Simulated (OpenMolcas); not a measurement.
# A workflow on SnNH4Cl (SMILES [NH2][SnH2][Cl]), part 3 of 3

OpenMolcas 26.06. The steps go on from the part before.

## Step 6: An energy scan at MC-PDFT[tPBE](2,2)/ANO-R1 (sfX2C, RICD fitting) (run 5)

File step5.input:

```
* ClH4NSn MC-PDFT
>>> COPY $CurrDir/step2.RasOrb $Project.RasOrb
>>> ForEach K in (1, 2, 3, 4, 5, 6, 7, 8, 9)

&GATEWAY
 Coord=$CurrDir/point$K.xyz
 Basis=ANO-R1
 Group=NoSym
 RICD

&SEWARD

&RASSCF
 FileOrb=$Project.RasOrb
 Spin=1
 Nactel=2 0 0
 Inactive=38
 Ras2=2
 OrbListing=Nothing

&MCPDFT
 KSDFT=T:PBE
>>> EndDo
```

Started as:

```sh
$ export MOLCAS_MEM=1860
$ pymolcas step5.input > step5.log
```

The program printed:

```text
--- Start Module: gateway ---

                                              &GATEWAY

                       available to each process: 1.9 GB of memory, 1 thread

++    Symmetry information:
      ---------------------

                    Character Table for C1

                             E
                    a        1  x, y, xy, Rz, z, xz, Ry, yz, Rx, I
--

++    Basis set information:
      ----------------------

      Basis set label: N.ANO-R...3S2P1D.

      Electronic valence basis set:
      ------------------
      Associated Effective Charge   7.000000 au
      Associated Actual Charge      7.000000 au
      Nuclear Model: Finite nucleus - Gaussian distribution
        Gaussian exponent, Xi/bohr**(-2):  6.28656E+08

      Shell  nPrim  nBasis  Cartesian Spherical Contaminant
         s      13       3        X
         p       8       2        X
         d       4       1                 X

      Basis set label: SN.ANO-R...6S5P3D1F.

      Electronic valence basis set:
      ------------------
      Associated Effective Charge  50.000000 au
      Associated Actual Charge     50.000000 au
      Nuclear Model: Finite nucleus - Gaussian distribution
        Gaussian exponent, Xi/bohr**(-2):  1.90677E+08

      Shell  nPrim  nBasis  Cartesian Spherical Contaminant
         s      23       6        X
         p      18       5        X
         d      12       3                 X
         f       6       1                 X

      Basis set label: CL.ANO-R...4S3P1D.

      Electronic valence basis set:
      ------------------
      Associated Effective Charge  17.000000 au
      Associated Actual Charge     17.000000 au
      Nuclear Model: Finite nucleus - Gaussian distribution
        Gaussian exponent, Xi/bohr**(-2):  3.84638E+08

      Shell  nPrim  nBasis  Cartesian Spherical Contaminant
         s      17       4        X
         p      11       3        X
         d       7       1                 X

      Basis set label: H.ANO-R...2S1P.

      Electronic valence basis set:
      ------------------
      Associated Effective Charge   1.000000 au
      Associated Actual Charge      1.000000 au
      Nuclear Model: Finite nucleus - Gaussian distribution
        Gaussian exponent, Xi/bohr**(-2):  2.12482E+09

      Shell  nPrim  nBasis  Cartesian Spherical Contaminant
         s       7       2        X
         p       4       1        X
--

++    Molecular structure info:
      -------------------------

                    ************************************************
                    **** Cartesian Coordinates / bohr, angstrom ****
                    ************************************************

     Center  Label                x              y              z                     x              y              z
        1      N1              -1.995330       0.057576      -1.527515             -1.055883       0.030468      -0.808326
        2      SN2              0.905589       0.173794       0.899461              0.479217       0.091968       0.475974
        3      CL3              1.442460      -3.936171       2.414832              0.763317      -2.082932       1.277874
        4      H4              -3.408121       0.917462      -1.070530             -1.803500       0.485500      -0.566500
        5      H5              -1.586393       0.407742      -3.356392             -0.839483       0.215768      -1.776126
        6      H6               0.169541       1.941444       3.479882              0.089717       1.027368       1.841474
        7      H7               3.645881       0.883198      -0.621391              1.929317       0.467368      -0.328826

                    ***************************************
                    *    InterNuclear Distances / bohr    *
                    ***************************************

               1 N1            2 SN2           3 CL3           4 H4            5 H5            6 H6
    1 N1       0.000000
    2 SN2      3.784051        0.000000
    3 CL3      6.581072        4.413207        0.000000
    4 H4       1.715872        4.800208        7.696339        0.000000
    5 H5       1.906472        4.937305        7.832660        2.967098        0.000000
    6 H6       5.771450        3.213242        6.107456        5.878303        7.222892        0.000000
    7 H7       5.772865        3.213323        6.107375        7.068369        5.923088        5.479531

               7 H7
    7 H7       0.000000

                    *******************************************
                    *    InterNuclear Distances / angstrom    *
                    *******************************************

               1 N1            2 SN2           3 CL3           4 H4            5 H5            6 H6
    1 N1       0.000000
    2 SN2      2.002434        0.000000
    3 CL3      3.482553        2.335369        0.000000
    4 H4       0.908001        2.540161        4.072727        0.000000
    5 H5       1.008862        2.612709        4.144865        1.570121        0.000000
    6 H6       3.054120        1.700375        3.231926        3.110664        3.822190        0.000000
    7 H7       3.054868        1.700417        3.231884        3.740420        3.134363        2.899643

               7 H7
    7 H7       0.000000

[... 149 lines left out ...]
      Convergence after 12 iterations
[... 12 lines left out ...]
      conf/sym  11     Coeff  Weight
[... 14 lines left out ...]
      RASSCF energy for state  1                  -6691.61581020
[... 42 lines left out ...]
      Dipole Moment (debye):
[... 130 lines left out ...]
      Wave function energy weight                0.00
[... 263 lines left out ...]
      Nuclear repulsion energy =  375.34758345
[... 90 lines left out ...]
      printout of CI-coefficients larger than  0.05 for root  1
[... 9 lines left out ...]
      *                                                    Final results                                                     *
[... 19 lines left out ...]
::    RASSCF root number  1 Total energy:  -6691.62840708
[... 104 lines left out ...]
      Spin density orbitals for root   1 are written to the SPDORB.1 file
[... 117 lines left out ...]
      Total MCPDFT energy for state   1                                 -6694.73305999
[... 281 lines left out ...]
      Convergence after 11 iterations
[... 12 lines left out ...]
      conf/sym  11     Coeff  Weight
[... 14 lines left out ...]
      RASSCF energy for state  1                  -6691.62261014
[... 42 lines left out ...]
      Dipole Moment (debye):
[... 130 lines left out ...]
      Wave function energy weight                0.00
[... 263 lines left out ...]
      Nuclear repulsion energy =  373.79139183
[... 90 lines left out ...]
      printout of CI-coefficients larger than  0.05 for root  1
[... 9 lines left out ...]
      *                                                    Final results                                                     *
[... 19 lines left out ...]
::    RASSCF root number  1 Total energy:  -6691.59834587
[... 104 lines left out ...]
      Spin density orbitals for root   1 are written to the SPDORB.1 file
[... 117 lines left out ...]
      Total MCPDFT energy for state   1                                 -6694.70276591
[... 281 lines left out ...]
      Convergence after 15 iterations
[... 12 lines left out ...]
      conf/sym  11     Coeff  Weight
[... 14 lines left out ...]
      RASSCF energy for state  1                  -6691.55848646
[... 42 lines left out ...]
      Dipole Moment (debye):
[... 130 lines left out ...]
      Wave function energy weight                0.00
[... 257 lines left out ...]
      Nuclear repulsion energy =  371.70635812
[... 90 lines left out ...]
      printout of CI-coefficients larger than  0.05 for root  1
[... 9 lines left out ...]
      *                                                    Final results                                                     *
[... 19 lines left out ...]
::    RASSCF root number  1 Total energy:  -6691.51575637
[... 104 lines left out ...]
      Spin density orbitals for root   1 are written to the SPDORB.1 file
[... 117 lines left out ...]
      Total MCPDFT energy for state   1                                 -6694.61212072
[... 275 lines left out ...]
      Convergence after 17 iterations
[... 12 lines left out ...]
      conf/sym  11     Coeff  Weight
[... 14 lines left out ...]
      RASSCF energy for state  1                  -6691.48371433
[... 42 lines left out ...]
      Dipole Moment (debye):
[... 130 lines left out ...]
      Wave function energy weight                0.00
[... 257 lines left out ...]
      Nuclear repulsion energy =  369.44426644
[... 90 lines left out ...]
      printout of CI-coefficients larger than  0.05 for root  1
[... 9 lines left out ...]
      *                                                    Final results                                                     *
[... 19 lines left out ...]
::    RASSCF root number  1 Total energy:  -6691.46850025
[... 104 lines left out ...]
      Spin density orbitals for root   1 are written to the SPDORB.1 file
[... 117 lines left out ...]
      Total MCPDFT energy for state   1                                 -6694.54708793
[... 275 lines left out ...]
      Convergence after 13 iterations
[... 12 lines left out ...]
      conf/sym  11     Coeff  Weight
[... 14 lines left out ...]
      RASSCF energy for state  1                  -6691.46553550
[... 42 lines left out ...]
      Dipole Moment (debye):
[... 47 lines left out ...]
      NBO located      1.000 non-bonded electrons on atom SN2
      NBO located      1.000 non-bonded electrons on atom SN2
      NBO located      1.000 non-bonded electrons on atom SN2
      NBO located      1.000 non-bonded electrons on atom SN2
      NBO located      1.000 non-bonded electrons on atom SN2
      NBO located      1.000 non-bonded electrons on atom SN2
      NBO located      1.000 non-bonded electrons on atom SN2
      NBO located      1.000 non-bonded electrons on atom SN2
      NBO located      1.000 non-bonded electrons on atom SN2
      NBO located      1.000 non-bonded electrons on atom SN2
      NBO located      1.000 non-bonded electrons on atom SN2
      NBO located      1.000 non-bonded electrons on atom SN2
      NBO located      1.000 non-bonded electrons on atom SN2
      NBO located      1.000 non-bonded electrons on atom SN2
      NBO located      1.013 non-bonded electrons on atom CL3
      NBO located      0.999 non-bonded electrons on atom CL3
      NBO located      1.000 non-bonded electrons on atom CL3
      NBO located      1.000 non-bonded electrons on atom CL3
      NBO located      1.000 non-bonded electrons on atom CL3
      NBO located      1.000 non-bonded electrons on atom CL3
      The remaining   10.428 electrons are to be considered as diffuse
--

--

      Average orbitals are written to the RASORB file
      Natural orbitals for root   1 are written to the RASORB.1 file
      Spin density orbitals for root   1 are written to the SPDORB.1 file

--- Stop Module: rasscf /rc=_RC_ALL_IS_WELL_ ---
--- Module rasscf spent 6 seconds ---

--- Start Module: mcpdft ---

                                              &MCPDFT

                       available to each process: 1.9 GB of memory, 1 thread

 ###############################################################################
 ###    WARNING: Deprecation warning: KSDF should be replaced                ###
 ###    with FUNC keyword                                                    ###
 ###############################################################################

++    Wave function specifications:
      -----------------------------

      Number of closed shell electrons          76
      Number of electrons in active shells       2
      Max number of holes in RAS1 space          0
      Max nr of electrons in RAS3 space          0
      Number of inactive orbitals               38
      Number of active orbitals                  2
      Number of secondary orbitals              55
      Spin quantum number                      0.0
      State symmetry                             1
      Number of CSFs                             3
      Number of RASSCF root(s) available         1
--

++    Orbital specifications:
      -----------------------

      Symmetry species                           1
                                                 a
      Frozen orbitals                            0
      Inactive orbitals                         38
      Active orbitals                            2
      RAS1 orbitals                              0
      RAS2 orbitals                              2
      RAS3 orbitals                              0
      Secondary orbitals                        55
      Deleted orbitals                           0
      Number of basis functions                 95
--

++    MCPDFT specifications:
      ----------------------

      Cholesky decomposition                     On
      Type of calculation                        MC-PDFT
      On-Top Functional                          T:PBE
      Exchange scaling factor                    1.00
      Correlation scaling factor                 1.00
      Wave function energy weight                0.00
--

      Numerical integration parameters
      --------------------------------
      Radial quadrature type:                         MHL
      Size of radial grid:                            75
      Lebedev angular grid:                           29
      Angular grid pruned with the crowding factor:  3.00E+00
                                 and fading factor:  6.00E+00
      Screening threshold for integral computation:   1.00E-11
      Radial quadrature accuracy:                     1.00E-25
      Maximum batch size:                             128
      AO values are stored on disk

++    DFT functional specifications:
      ------------------------------
      Using Libxc version: 6.2.2
      Please cite the following reference:
      S. Lehtola, C. Steigemann, M. J.T. Oliveira, and M. A.L. Marques.,  SoftwareX 7, 1–5 (2018) doi:10.1016/j.softx.2017.11.002

      * Perdew, Burke & Ernzerhof
        - J. P. Perdew, K. Burke, and M. Ernzerhof.,  Phys. Rev. Lett. 77, 3865 (1996) doi:10.1103/PhysRevLett.77.3865
        - J. P. Perdew, K. Burke, and M. Ernzerhof.,  Phys. Rev. Lett. 78, 1396 (1997) doi:10.1103/PhysRevLett.78.1396
      * Perdew, Burke & Ernzerhof
        - J. P. Perdew, K. Burke, and M. Ernzerhof.,  Phys. Rev. Lett. 77, 3865 (1996) doi:10.1103/PhysRevLett.77.3865
        - J. P. Perdew, K. Burke, and M. Ernzerhof.,  Phys. Rev. Lett. 78, 1396 (1997) doi:10.1103/PhysRevLett.78.1396
--
   File JOBOLD not found -- use JOBIPH.
      The MO-coefficients are taken from the file:
      JOBIPH
 Reference MC-SCF energies taken from JOBIPH

++    MC-PDFT RESULTS, STATE 0001
      ---------------------------

      MCSCF reference energy                                            -6691.46553550

      Integrated total density:                                                 78.000
      Integrated alpha density before functional transformation:                39.000
      Integrated  beta density before functional transformation:                39.000
      Integrated alpha density  after functional transformation:                39.975
      Integrated  beta density  after functional transformation:                38.025
      Integrated alpha tau     before functional transformation:                 0.000
      Integrated  beta tau     before functional transformation:                 0.000
      Integrated alpha tau      after functional transformation:                 0.000
      Integrated  beta tau      after functional transformation:                 0.000
      NOTE:
      Densities after transformation are intermediate quantities
      and should not be interpreted as real spin densities

      Exchange energy scaling factor                                          1.000000
      Correlation energy scaling factor                                       1.000000

      Integrated alpha exchange energy                                     -100.035211
      Integrated beta  exchange energy                                      -99.184586
      Integrated  correlation   energy                                       -3.650697

      Nuclear Repulsion energy                                            368.04652584
      CASSCF contribution energy                                        -6491.67101412
      On-top energy                                                      -202.87049404

      Total MCPDFT energy for state   1                                 -6694.54150816
--

::    MCPDFT root number  1 Total energy:  -6694.54150816

--- Stop Module: mcpdft /rc=_RC_ALL_IS_WELL_ ---
--- Module mcpdft spent 1 second ---

>>> END FOREACH

.##################.
.# Happy landing! #.
.##################.

    Timing: Wall=263.35 User=245.97 System=14.72
```

It took 4.4 min on 1 thread of Intel Xeon Platinum 8259CL at 2.50GHz (Skylake/Cascade Lake), shared host; peak memory 0.27 GiB.

The scan, from its lowest point:

```
H4–N1 (Å)  energy (kJ/mol)
    0.908             33.6
    1.009              0.0
    1.110             14.9
    1.261             79.5
    1.463            190.0
    1.715            317.5
    2.018            426.1
    2.421            488.3
    3.027            502.9
```

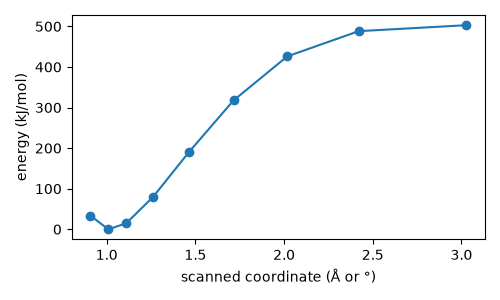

Energy along the scan.

## Step 7: Results

The summary covers parts 1 to 3.

| quantity | value |
| --- | --- |
| run 1, HF/ANO-R0: total energy | -6691.09351 Eh |
| run 1, HF/ANO-R0: dipole moment | 2.98 D |
| run 1, HF/ANO-R0: HOMO energy | -11.27 eV |
| run 1, HF/ANO-R0: LUMO energy | 1.95 eV |
| run 1, HF/ANO-R0: HOMO–LUMO gap | 13.23 eV |
| run 2, CASSCF(2,2)/ANO-R1: total energy | -6691.62841 Eh |
| run 2, CASSCF(2,2)/ANO-R1: dipole moment (CASSCF density) | 3.96 D |
| run 3, CASPT2(2,2)/ANO-R1: lowest energy of the scan | -6692.36211 Eh |
| run 4, SC-NEVPT2(2,2)/ANO-R1: lowest energy of the scan | -6692.36034 Eh |
| run 5, MC-PDFT[tPBE](2,2)/ANO-R1: lowest energy of the scan | -6694.73306 Eh |
